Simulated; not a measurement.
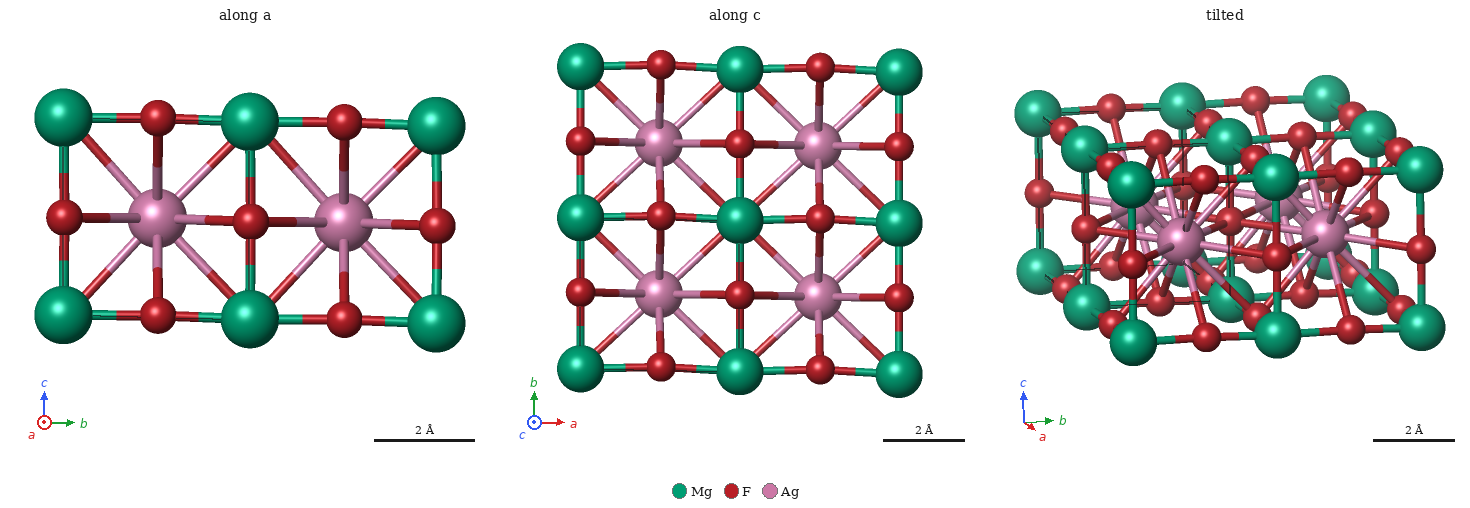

Ball-and-stick representation of a periodic structure, projected along the a axis, along the c axis and slightly off an axis. Shown are 2×2×1 repeats of the unit cell, one of them outlined in solid lines.

State composition, symmetry and coordination.

- The solid is MgAgF$_{3}$.
- Its symmetry is the lowest possible, P1.
- It is a distorted form of a primitive cubic structure, space group Pm-3m (No. 221) within 0.45 Å: cubic perovskite.
- It has 5 atoms to the cell (1 Mg, 1 Ag, 3 F).
- Mg is coordinated by six F in a distorted octahedral arrangement at about 1.8 to 2.0 Å. Each F atom is coordinated by four Ag and two Mg in a distorted octahedral arrangement (about 2.7 to 2.9 Å to Ag, 1.8 to 2.0 Å to Mg). Around each Ag lie twelve F in a distorted cuboctahedral arrangement at about 2.7 to 2.9 Å.
- The bonds build a three-dimensional framework.

The initial geometry was a structure listed in the Materials Project. The cell was then strained or its atoms displaced on purpose. It went into a calculation with the program.

Run time: the LDA single point behind this (5 atoms in its input) took 38 s of wall time on 2 threads of Arm Neoverse N1. Command: `dft run input.yaml --threads 2 --pin off --max-ram 2560MiB --backend cpu --events-out ev --progress --plain --runs-dir out`. The host was shared, and the program was a development build.
